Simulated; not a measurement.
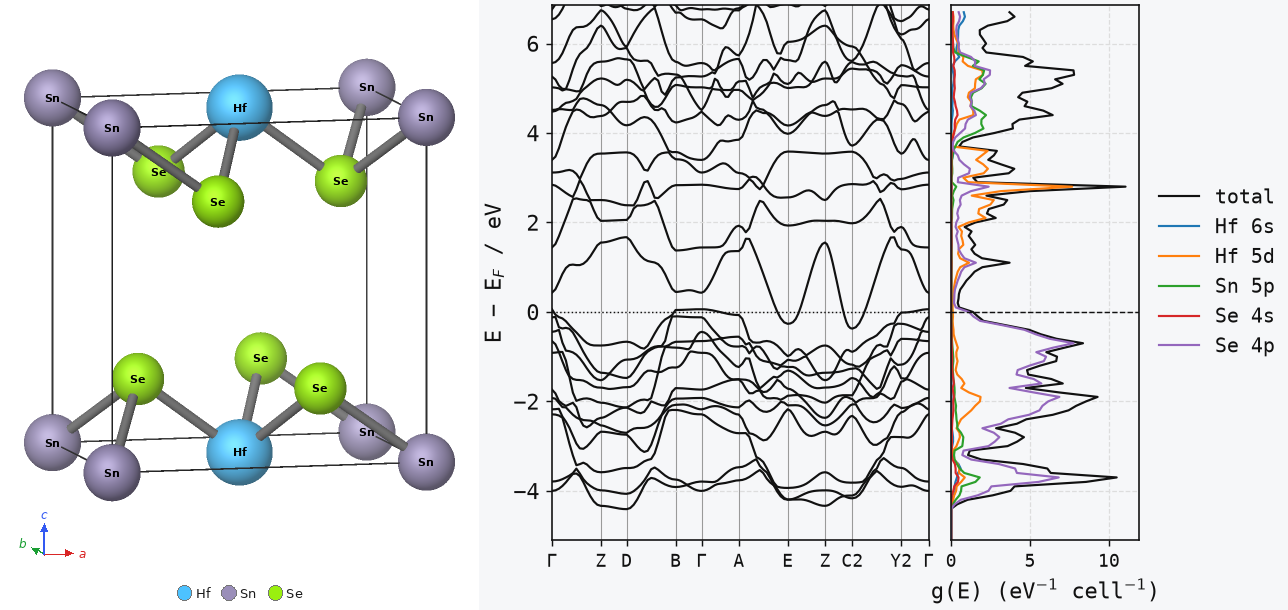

Band structure and density of states, beside the structure. Energies are counted from the Fermi level. The path runs straight from each named point to the next. The partial curves are projected on Löwdin-orthogonalised atomic shells.

System: HfSnSe₄, space group P2/m (No. 10), 6 atoms in the cell.

```yaml
crystal:
  lattice:
    - [6.74977, 0.00000, -0.02352]
    - [0.00000, 3.78145, 0.00000]
    - [-0.14026, 0.00000, 7.11346]
  atoms:
    - { symbol: Hf, position: [0.50000, 0.50000, 0.00000] }
    - { symbol: Sn, position: [0.00000, 0.00000, 0.00000] }
    - { symbol: Se, position: [0.33740, 0.00000, 0.77603] }
    - { symbol: Se, position: [0.82267, 0.50000, 0.77717] }
    - { symbol: Se, position: [0.17733, 0.50000, 0.22283] }
    - { symbol: Se, position: [0.66260, 0.00000, 0.22397] }
```

DFT PBE, scalar-relativistic, plane waves, PAW, no spin polarisation, 6×10×6 k mesh.

Is there a gap at the Fermi level?

A metal: bands cross the Fermi level along this path.

Which levels at E lie nearest to the Fermi level?

At E the nearest levels lie 0.27 eV below and 1.93 eV above the Fermi level.

Where is the centre of the Hf 5d band?

Over the range shown, the centre of the Hf 5d weight lies 2.0 eV above the Fermi level, and about 25 % of the shell is filled.

What is the density of states at the Fermi level?

The density of states at the Fermi level isn't well fixed here: it changes fast, and within 0.3 eV it runs from 0.41 to 3.5 per eV and cell.

The structure is an invented one, so it need not be a known or stable phase. Spin-orbit coupling is left out, which matters for Hf.

Time and hardware: the PBE single point behind this (6 atoms in its input) took 2.3 min (wall time) on one thread of AMD EPYC 9R45 (Zen 5), with a peak memory of 1.9 GiB. Launch command: `dft run input.yaml --threads 1 --pin off --max-ram 2560MiB --backend cpu --events-out ev --progress --plain --runs-dir out`. The host was shared with other jobs. The program was a development build.
